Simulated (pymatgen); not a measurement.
# X-ray and neutron powder patterns of CaNi₂As₂

CaNi₂As₂ in the tetragonal space group I4/mmm, a = 4.057 Å and c = 9.946 Å (computed by DFT). Both patterns were computed from this one structure by kinematic theory, for Co Kα radiation (1.7903 Å) and neutrons of 1.5402 Å (nuclear scattering alone). The axis d doesn’t depend on the wavelength, so lines of the same planes stand at the same place.

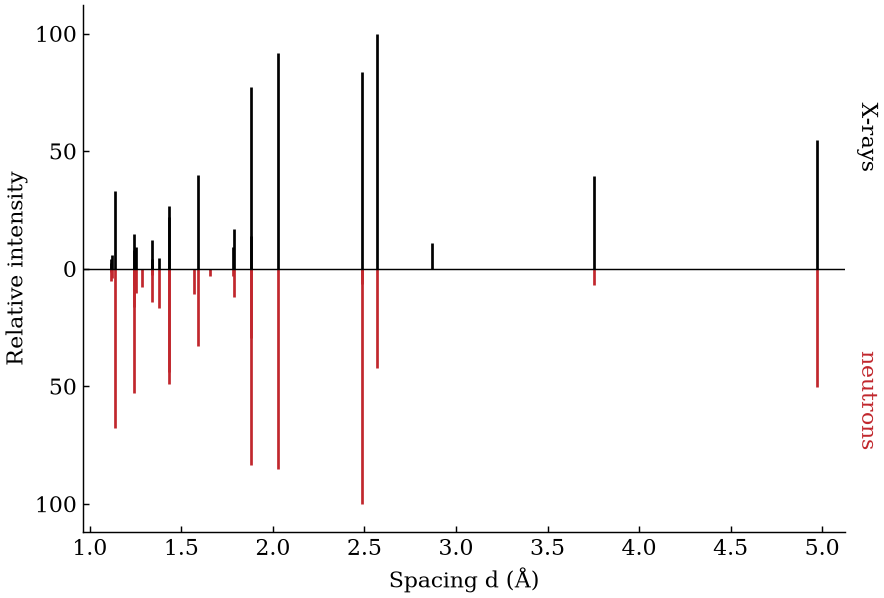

In the range that both cover, (103) (d = 2.567 Å) is the strongest line with X-rays and (112) (d = 2.485 Å) with neutrons. (312) goes from 15 % with X-rays to 53 % with neutrons. (103) goes from 100 % with X-rays to 42 % with neutrons. X-rays scatter from electrons, so As with 33 of them outweighs Ca with 20, and the atoms' scattering falls off towards small d. Neutrons scatter from nuclei, without such a fall-off, and with scattering lengths that have nothing to do with the number of electrons: 6.6 fm for As, 10.3 fm for Ni and 4.7 fm for Ca. The X-ray pattern was computed with a B factor of 0.7 Å², the neutron pattern with B factors of 0.5 to 0.8 Å². Both patterns are scaled to their strongest line in the range shown, and some weak lines are left out.

Run times and hardware (pymatgen, CaNi2As2), all on 1 thread of Arm Neoverse V2, shared host:

| run | wall time |
| --- | --- |
| X-ray powder pattern | 1.3 s |
| neutron powder pattern | 1.3 s |
